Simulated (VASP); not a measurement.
**Geometry relaxation of BiBrO (part 1 of 4)**

- system: BiBrO (6 atoms in the cell)
- method: Kohn-Sham DFT of a periodic cell, PBEsol, VASP PAW PBE potentials, recommended, no spin polarisation (VASP 6.6.1)

The structure derives from an entry of the Crystallography Open Database.

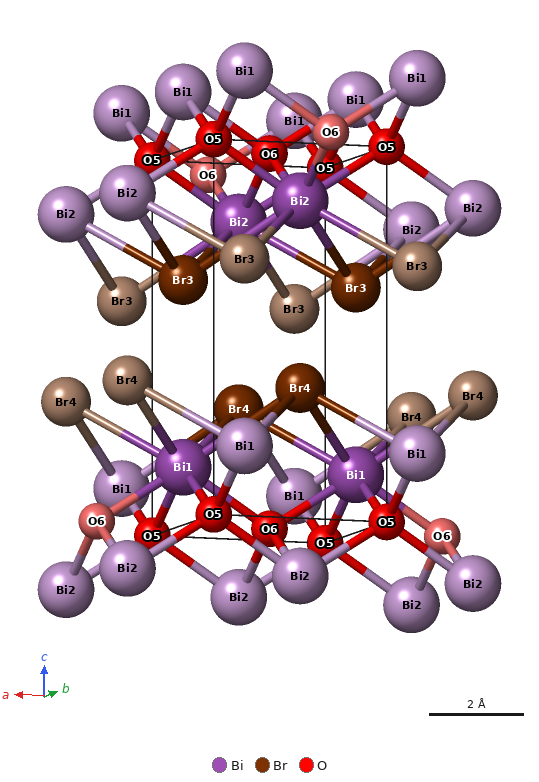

The structure as given in the input (ball-and-stick view of the cell of the calculation, seen at an oblique angle; neighbours outside the cell are drawn fainter; atoms are numbered from 1 in the order of the input).

### INCAR
```
  PREC = Accurate
  ENCUT = 600
  EDIFF = 1E-6
  ISMEAR = 0
  SIGMA = 0.03
  LREAL = False
  LASPH = True
  NELM = 80
  ALGO = Normal
  ISIF = 3
  LWAVE = False
  LCHARG = False
  GGA = PS
  IBRION = 2
  NSW = 90
  EDIFFG = -0.01
  KPAR = 4
```

### KPOINTS
```
Automatic mesh
0
Gamma
  8 8 4
```

### POSCAR
```
BiBrO
1.0
    3.9160000000      0.0000000000      0.0000000000
    0.0000000000      3.9160000000      0.0000000000
    0.0000000000      0.0000000000      8.0770000000
Bi Br O
2 2 2
Direct
    0.0000000000      0.5000000000      0.1540000000
    0.5000000000      0.0000000000      0.8460000000
    0.0000000000      0.5000000000      0.6530000000
    0.5000000000      0.0000000000      0.3470000000
    0.0000000000      0.0000000000      0.0000000000
    0.5000000000      0.5000000000      0.0000000000
```

Launch command:
```bash
cat potpaw_PBE.64/Bi_d/POTCAR potpaw_PBE.64/Br/POTCAR potpaw_PBE.64/O/POTCAR > POTCAR
mpirun -np 4 vasp_std > vasp.out
```

### OSZICAR
```
N       E                     dE             d eps       ncg     rms          rms(c)
DAV:   1     0.675350811086E+03    0.67535E+03   -0.30013E+04  2970   0.209E+03
DAV:   2     0.706746332296E+02   -0.60468E+03   -0.59294E+03  3084   0.534E+02
DAV:   3    -0.282026239457E+02   -0.98877E+02   -0.95607E+02  3698   0.207E+02
DAV:   4    -0.334292534520E+02   -0.52266E+01   -0.51912E+01  3324   0.490E+01
DAV:   5    -0.336268380664E+02   -0.19758E+00   -0.19739E+00  4374   0.963E+00    0.117E+01
DAV:   6    -0.299298631413E+02    0.36970E+01   -0.18593E+01  4770   0.437E+01    0.503E+00
DAV:   7    -0.298126827671E+02    0.11718E+00   -0.33781E+00  3343   0.105E+01    0.316E+00
DAV:   8    -0.298132064030E+02   -0.52364E-03   -0.84056E-01  3606   0.497E+00    0.121E+00
DAV:   9    -0.297922645995E+02    0.20942E-01   -0.12598E-01  4273   0.262E+00    0.469E-01
DAV:  10    -0.297925376184E+02   -0.27302E-03   -0.23999E-02  3800   0.120E+00    0.104E-01
DAV:  11    -0.297925667883E+02   -0.29170E-04   -0.14069E-03  3827   0.265E-01    0.584E-02
DAV:  12    -0.297926212854E+02   -0.54497E-04   -0.56475E-04  4149   0.138E-01    0.368E-02
DAV:  13    -0.297926008509E+02    0.20435E-04   -0.10629E-04  4159   0.799E-02    0.751E-03
DAV:  14    -0.297926018464E+02   -0.99558E-06   -0.10211E-05  3153   0.210E-02    0.516E-03
DAV:  15    -0.297926012040E+02    0.64244E-06   -0.11367E-06  2464   0.102E-02
   1 F= -.29792601E+02 E0= -.29792601E+02  d E =-.297926E+02
       N       E                     dE             d eps       ncg     rms          rms(c)
DAV:   1    -0.297920967237E+02    0.50512E-03   -0.15154E+00  3062   0.620E+00    0.281E-01
DAV:   2    -0.297966469513E+02   -0.45502E-02   -0.64318E-02  4442   0.184E+00    0.153E-01
DAV:   3    -0.297962559500E+02    0.39100E-03   -0.15452E-03  3559   0.378E-01    0.975E-02
DAV:   4    -0.297960373760E+02    0.21857E-03   -0.12208E-03  4166   0.330E-01    0.428E-02
DAV:   5    -0.297960245981E+02    0.12778E-04   -0.20093E-04  4283   0.118E-01    0.175E-02
DAV:   6    -0.297960246061E+02   -0.80881E-08   -0.24221E-05  3754   0.351E-02    0.853E-03
DAV:   7    -0.297960246597E+02   -0.53525E-07   -0.48115E-06  2977   0.167E-02
   2 F= -.29796025E+02 E0= -.29796025E+02  d E =-.342346E-02
       N       E                     dE             d eps       ncg     rms          rms(c)
DAV:   1    -0.297960075847E+02    0.17021E-04   -0.29983E-02  3077   0.860E-01    0.386E-02
DAV:   2    -0.297960944135E+02   -0.86829E-04   -0.12576E-03  4455   0.268E-01    0.219E-02
DAV:   3    -0.297960870808E+02    0.73327E-05   -0.31464E-05  3572   0.537E-02    0.141E-02
DAV:   4    -0.297960829397E+02    0.41411E-05   -0.25513E-05  4178   0.478E-02    0.621E-03
DAV:   5    -0.297960825699E+02    0.36987E-06   -0.38215E-06  2818   0.167E-02
   3 F= -.29796083E+02 E0= -.29796083E+02  d E =-.348137E-02
       N       E                     dE             d eps       ncg     rms          rms(c)
DAV:   1    -0.298079253192E+02   -0.11842E-01   -0.46915E-01  3291   0.696E+00    0.676E-01
DAV:   2    -0.297987339774E+02    0.91913E-02   -0.33416E-02  3644   0.174E+00    0.238E-01
DAV:   3    -0.297969245100E+02    0.18095E-02   -0.56724E-03  4059   0.905E-01    0.802E-02
DAV:   4    -0.297968446588E+02    0.79851E-04   -0.12504E-03  4385   0.323E-01    0.427E-02
DAV:   5    -0.297968535117E+02   -0.88529E-05   -0.56476E-05  3653   0.497E-02    0.272E-02
DAV:   6    -0.297968616288E+02   -0.81171E-05   -0.20151E-05  4143   0.541E-02    0.106E-02
DAV:   7    -0.297968629745E+02   -0.13457E-05   -0.67706E-06  3256   0.198E-02    0.205E-03
DAV:   8    -0.297968633637E+02   -0.38918E-06   -0.13758E-06  1706   0.929E-03
   4 F= -.29796863E+02 E0= -.29796863E+02  d E =-.780794E-03
       N       E                     dE             d eps       ncg     rms          rms(c)
DAV:   1    -0.297972803944E+02   -0.41742E-03   -0.15887E-02  3307   0.129E+00    0.124E-01
DAV:   2    -0.297969735693E+02    0.30683E-03   -0.11236E-03  3639   0.319E-01    0.437E-02
DAV:   3    -0.297969123744E+02    0.61195E-04   -0.19139E-04  4050   0.166E-01    0.147E-02
DAV:   4    -0.297969080858E+02    0.42886E-05   -0.42612E-05  4340   0.597E-02    0.797E-03
DAV:   5    -0.297969075162E+02    0.56962E-06   -0.17123E-06  2153   0.918E-03
   5 F= -.29796908E+02 E0= -.29796908E+02  d E =-.824946E-03
       N       E                     dE             d eps       ncg     rms          rms(c)
DAV:   1    -0.297969372736E+02   -0.29188E-04   -0.14099E-03  3291   0.379E-01    0.372E-02
DAV:   2    -0.297969096535E+02    0.27620E-04   -0.10159E-04  3675   0.949E-02    0.128E-02
DAV:   3    -0.297969041799E+02    0.54736E-05   -0.17157E-05  3884   0.493E-02    0.452E-03
DAV:   4    -0.297969034535E+02    0.72639E-06   -0.37370E-06  2534   0.186E-02
   6 F= -.29796903E+02 E0= -.29796903E+02  d E =-.820884E-03
       N       E                     dE             d eps       ncg     rms          rms(c)
DAV:   1    -0.297976236183E+02   -0.71944E-03   -0.68595E-02  3672   0.172E+00    0.138E-01
DAV:   2    -0.297974132066E+02    0.21041E-03   -0.27165E-03  3077   0.392E-01    0.512E-02
DAV:   3    -0.297973539316E+02    0.59275E-04   -0.23806E-04  4056   0.166E-01    0.218E-02
DAV:   4    -0.297973459698E+02    0.79618E-05   -0.46099E-05  4063   0.721E-02    0.127E-02
DAV:   5    -0.297973455226E+02    0.44724E-06   -0.42860E-06  3216   0.149E-02
   7 F= -.29797346E+02 E0= -.29797346E+02  d E =-.442069E-03
       N       E                     dE             d eps       ncg     rms          rms(c)
DAV:   1    -0.298006181890E+02   -0.32722E-02   -0.61852E-01  3670   0.519E+00    0.413E-01
DAV:   2    -0.297987132829E+02    0.19049E-02   -0.24314E-02  3067   0.118E+00    0.153E-01
DAV:   3    -0.297981803978E+02    0.53289E-03   -0.21548E-03  4072   0.496E-01    0.648E-02
DAV:   4    -0.297981166184E+02    0.63779E-04   -0.41306E-04  4082   0.215E-01    0.380E-02
DAV:   5    -0.297981169339E+02   -0.31546E-06   -0.38757E-05  3710   0.443E-02    0.185E-02
DAV:   6    -0.297981158134E+02    0.11205E-05   -0.39914E-06  3035   0.187E-02    0.729E-03
DAV:   7    -0.297981147757E+02    0.10376E-05   -0.11090E-06  1738   0.946E-03    0.115E-03
DAV:   8    -0.297981147284E+02    0.47366E-07   -0.47015E-07  1623   0.821E-03
   8 F= -.29798115E+02 E0= -.29798115E+02  d E =-.121127E-02
       N       E                     dE             d eps       ncg     rms          rms(c)
DAV:   1    -0.297985934410E+02   -0.47867E-03   -0.99169E-02  3669   0.207E+00    0.166E-01
DAV:   2    -0.297982909043E+02    0.30254E-03   -0.39126E-03  3076   0.470E-01    0.610E-02
DAV:   3    -0.297982058367E+02    0.85068E-04   -0.34187E-04  4054   0.198E-01    0.257E-02
DAV:   4    -0.297981948816E+02    0.10955E-04   -0.66320E-05  4130   0.860E-02    0.149E-02
DAV:   5    -0.297981944368E+02    0.44485E-06   -0.60540E-06  3399   0.175E-02
   9 F= -.29798194E+02 E0= -.29798194E+02  d E =-.129098E-02
       N       E                     dE             d eps       ncg     rms          rms(c)
DAV:   1    -0.298026371897E+02   -0.44423E-02   -0.35209E-01  3728   0.415E+00    0.397E-01
DAV:   2    -0.297996935380E+02    0.29437E-02   -0.11529E-02  3138   0.104E+00    0.171E-01
DAV:   3    -0.297988631673E+02    0.83037E-03   -0.23030E-03  4081   0.517E-01    0.742E-02
DAV:   4    -0.297987671176E+02    0.96050E-04   -0.58659E-04  4526   0.228E-01    0.366E-02
DAV:   5    -0.297987546049E+02    0.12513E-04   -0.85031E-05  3929   0.738E-02    0.209E-02
DAV:   6    -0.297987511172E+02    0.34878E-05   -0.22146E-05  3944   0.374E-02    0.653E-03
DAV:   7    -0.297987505512E+02    0.56597E-06   -0.23591E-06  2071   0.135E-02
  10 F= -.29798751E+02 E0= -.29798751E+02  d E =-.556114E-03
       N       E                     dE             d eps       ncg     rms          rms(c)
DAV:   1    -0.298337228909E+02   -0.34972E-01   -0.31718E+00  3703   0.126E+01    0.119E+00
DAV:   2    -0.298082533599E+02    0.25470E-01   -0.10567E-01  3097   0.303E+00    0.511E-01
DAV:   3    -0.298008123738E+02    0.74410E-02   -0.20135E-02  3877   0.152E+00    0.222E-01
DAV:   4    -0.297999433270E+02    0.86905E-03   -0.52108E-03  4526   0.679E-01    0.109E-01
DAV:   5    -0.297998379589E+02    0.10537E-03   -0.73456E-04  3987   0.218E-01    0.623E-02
DAV:   6    -0.297998148122E+02    0.23147E-04   -0.20500E-04  4235   0.118E-01    0.195E-02
DAV:   7    -0.297998129814E+02    0.18308E-05   -0.25671E-05  4337   0.407E-02    0.509E-03
DAV:   8    -0.297998133895E+02   -0.40808E-06   -0.32440E-06  2756   0.157E-02
  11 F= -.29799813E+02 E0= -.29799813E+02  d E =-.161895E-02
       N       E                     dE             d eps       ncg     rms          rms(c)
DAV:   1    -0.299292043976E+02   -0.12939E+00   -0.12682E+01  3654   0.255E+01    0.234E+00
DAV:   2    -0.298329031036E+02    0.96301E-01   -0.42046E-01  3086   0.597E+00    0.101E+00
DAV:   3    -0.298035551644E+02    0.29348E-01   -0.78472E-02  3858   0.294E+00    0.440E-01
DAV:   4    -0.298000158223E+02    0.35393E-02   -0.19745E-02  4472   0.133E+00    0.220E-01
DAV:   5    -0.297995760552E+02    0.43977E-03   -0.26509E-03  4000   0.398E-01    0.127E-01
DAV:   6    -0.297994878974E+02    0.88158E-04   -0.83402E-04  4380   0.232E-01    0.400E-02
DAV:   7    -0.297994853632E+02    0.25341E-05   -0.10970E-04  4189   0.837E-02    0.992E-03
DAV:   8    -0.297994868769E+02   -0.15137E-05   -0.15396E-05  3385   0.339E-02    0.511E-03
DAV:   9    -0.297994873053E+02   -0.42841E-06   -0.82740E-07  1927   0.824E-03
  12 F= -.29799487E+02 E0= -.29799487E+02  d E =-.129287E-02
       N       E                     dE             d eps       ncg     rms          rms(c)
DAV:   1    -0.298533844857E+02   -0.53898E-01   -0.48525E+00  3727   0.149E+01    0.149E+00
DAV:   2    -0.298129491415E+02    0.40435E-01   -0.16655E-01  3146   0.370E+00    0.632E-01
DAV:   3    -0.298015825770E+02    0.11367E-01   -0.30471E-02  3994   0.183E+00    0.278E-01
DAV:   4    -0.298002383051E+02    0.13443E-02   -0.81771E-03  4436   0.844E-01    0.135E-01
DAV:   5    -0.298000861733E+02    0.15213E-03   -0.11896E-03  3983   0.277E-01    0.757E-02
DAV:   6    -0.298000633983E+02    0.22775E-04   -0.32637E-04  4303   0.143E-01    0.254E-02
DAV:   7    -0.298000645268E+02   -0.11286E-05   -0.37347E-05  4161   0.498E-02    0.651E-03
DAV:   8    -0.298000647641E+02   -0.23724E-06   -0.61261E-06  3259   0.219E-02
  13 F= -.29800065E+02 E0= -.29800065E+02  d E =-.187033E-02
       N       E                     dE             d eps       ncg     rms          rms(c)
DAV:   1    -0.298014636173E+02   -0.13991E-02   -0.54933E-01  3322   0.474E+00    0.403E-01
DAV:   2    -0.298009446831E+02    0.51893E-03   -0.24356E-02  3254   0.121E+00    0.201E-01
DAV:   3    -0.298000788548E+02    0.86583E-03   -0.20588E-03  4189   0.443E-01    0.100E-01
DAV:   4    -0.297998781148E+02    0.20074E-03   -0.65943E-04  4254   0.245E-01    0.298E-02
DAV:   5    -0.297998795669E+02   -0.14521E-05   -0.11143E-04  3635   0.767E-02    0.153E-02
DAV:   6    -0.297998798155E+02   -0.24856E-06   -0.66277E-06  3735   0.239E-02
  14 F= -.29799880E+02 E0= -.29799880E+02  d E =0.184949E-03
       N       E                     dE             d eps       ncg     rms          rms(c)
DAV:   1    -0.298008064562E+02   -0.92689E-03   -0.21319E-01  3322   0.299E+00    0.250E-01
DAV:   2    -0.298006111998E+02    0.19526E-03   -0.95118E-03  3357   0.759E-01    0.125E-01
DAV:   3    -0.298002619919E+02    0.34921E-03   -0.74542E-04  3909   0.278E-01    0.614E-02
DAV:   4    -0.298001862038E+02    0.75788E-04   -0.27801E-04  4044   0.150E-01    0.184E-02
DAV:   5    -0.298001850016E+02    0.12023E-05   -0.41735E-05  3524   0.468E-02    0.970E-03
DAV:   6    -0.298001840114E+02    0.99014E-06   -0.24503E-06  2447   0.158E-02
  15 F= -.29800184E+02 E0= -.29800184E+02  d E =-.119247E-03
       N       E                     dE             d eps       ncg     rms          rms(c)
DAV:   1    -0.298001837421E+02    0.12594E-05   -0.70732E-05  3542   0.579E-02    0.442E-03
DAV:   2    -0.298001837049E+02    0.37227E-07   -0.26949E-06  2327   0.135E-02
  16 F= -.29800184E+02 E0= -.29800184E+02  d E =-.118941E-03
       N       E                     dE             d eps       ncg     rms          rms(c)
DAV:   1    -0.298002032178E+02   -0.19476E-04   -0.41372E-03  3118   0.296E-01    0.248E-02
DAV:   2    -0.298002134608E+02   -0.10243E-04   -0.18889E-04  3608   0.862E-02    0.119E-02
DAV:   3    -0.298002115172E+02    0.19436E-05   -0.46400E-06  3235   0.175E-02    0.793E-03
DAV:   4    -0.298002103086E+02    0.12086E-05   -0.23648E-06  2277   0.175E-02    0.170E-03
DAV:   5    -0.298002103944E+02   -0.85799E-07   -0.10511E-06  1526   0.925E-03
  17 F= -.29800210E+02 E0= -.29800210E+02  d E =-.266894E-04
```

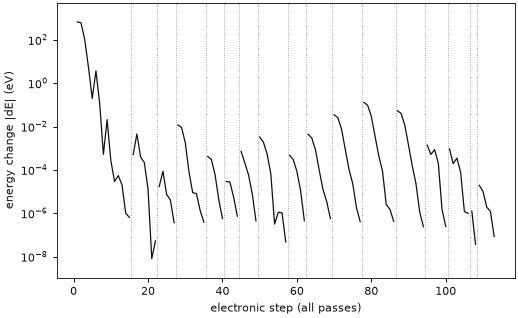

Convergence of the self-consistent field: energy change |dE| against the electronic step. Each stretch between dotted lines is the SCF of one geometry step of a relaxation. The 17 ionic steps take 2 to 15 electronic steps each. The density is held fixed in the first few steps, and dE rises again when its update begins.

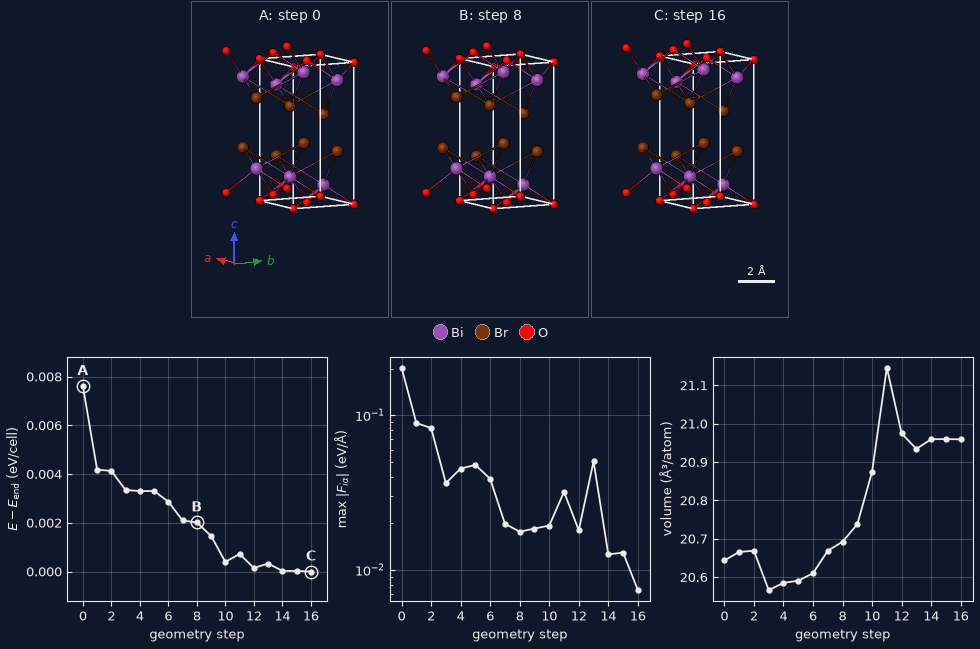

Frames of the relaxation (ball-and-stick view of the cell of the calculation, repeated 2 × 1 × 1, seen at an oblique angle) above the curves, on which the letters mark them (steps are counted from 0).

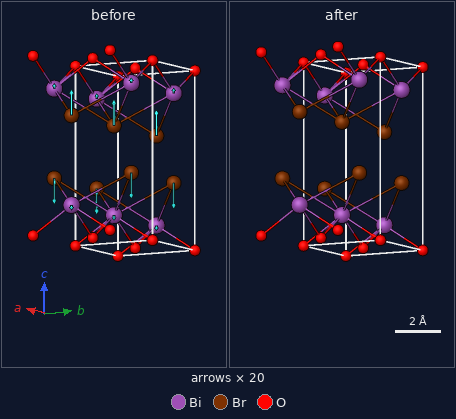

Before (left) and after (right) the relaxation, at one scale (ball-and-stick view of the cell of the calculation, repeated 2 × 1 × 1, seen at an oblique angle). The teal arrows give the displacements (without the part carried along by the change of the cell), magnified 20 times. After 16 geometry steps the energy has fallen by 7.6 meV per cell of the calculation. The largest force component goes from 0.2 to 0.0074 eV/Å. The largest moves relative to the cell, 0.061 Å, are those of Br3 and Br4. Largest moves by element: Br 0.061 Å, Bi 0.013 Å. O stays in place. The drawn cell changes as follows: a = b 3.916 → 3.907 Å (−0.2 %), c 8.077 → 8.238 Å (+2.0 %); the volume changes by +1.5 %. Among the contacts that change: Bi1–Br4 3.178 → 3.164 Å. The space group stays P4/nmm (No. 129). (Atoms are counted from 1 in the order of the input.)

### Parts of OUTCAR
```
PREC = Accurate
   ENCUT = 600
   EDIFF = 1E-6
   ISMEAR = 0
   LREAL = False
   LASPH = True
   NELM = 80
   ISIF = 3
   GGA = PS
   IBRION = 2
   NSW = 90
   EDIFFG = -0.01

 ion  position               nearest neighbor table
   1  0.000  0.500  0.154-   5 2.32   6 2.32   5 2.32   6 2.32   4 3.18   4 3.18   4 3.18   4 3.18
                             2 3.72   2 3.72   2 3.72   2 3.72
   2  0.500  0.000  0.846-   5 2.32   6 2.32   6 2.32   5 2.32   3 3.18   3 3.18   3 3.18   3 3.18
                             1 3.72   1 3.72   1 3.72   1 3.72
   3  0.000  0.500  0.653-   2 3.18   2 3.18   2 3.18   2 3.18
   4  0.500  0.000  0.347-   1 3.18   1 3.18   1 3.18   1 3.18
   5  0.000  0.000  0.000-   1 2.32   2 2.32   1 2.32   2 2.32
   6  0.500  0.500  0.000-   1 2.32   2 2.32   2 2.32   1 2.32

  LATTYP: Found a simple tetragonal cell.
 ALAT       =     3.9160000000
 C/A-ratio  =     2.0625638407

  Lattice vectors:

 A1 = (   3.9160000000,   0.0000000000,   0.0000000000)
 A2 = (   0.0000000000,   3.9160000000,   0.0000000000)
 A3 = (   0.0000000000,   0.0000000000,   8.0770000000)

Analysis of symmetry for initial positions (statically):
=====================================================================
 Subroutine PRICEL returns:
 Original cell was already a primitive cell.

 Routine SETGRP: Setting up the symmetry group for a
 simple tetragonal supercell.

 Subroutine GETGRP returns: Found 16 space group operations
 (whereof  8 operations were pure point group operations)
 out of a pool of 16 trial point group operations.

The static configuration has the point symmetry D_2d.
 The point group associated with its full space group is D_4h.

Analysis of symmetry for dynamics (positions and initial velocities):
=====================================================================
 Subroutine PRICEL returns:
 Original cell was already a primitive cell.

 Routine SETGRP: Setting up the symmetry group for a
 simple tetragonal supercell.

 Subroutine GETGRP returns: Found 16 space group operations
 (whereof  8 operations were pure point group operations)
 out of a pool of 16 trial point group operations.

The dynamic configuration has the point symmetry D_2d.
 The point group associated with its full space group is D_4h.

 Subroutine INISYM returns: Found 16 space group operations
 (whereof  8 operations are pure point group operations),
 and found     1 'primitive' translations

----------------------------------------------------------------------------------------

                                     Primitive cell

  volume of cell :     123.8612

  direct lattice vectors                    reciprocal lattice vectors
     3.916000000  0.000000000  0.000000000     0.255362615  0.000000000  0.000000000
     0.000000000  3.916000000  0.000000000     0.000000000  0.255362615  0.000000000
     0.000000000  0.000000000  8.077000000     0.000000000  0.000000000  0.123808345

  length of vectors
     3.916000000  3.916000000  8.077000000     0.255362615  0.255362615  0.123808345
```

Time and hardware: the PBEsol cell relaxation behind this (6 atoms in its input) took 11 min of wall time on 4 MPI ranks of AMD EPYC 7R13 (Zen 3). The host was shared with other jobs, which can slow a run.
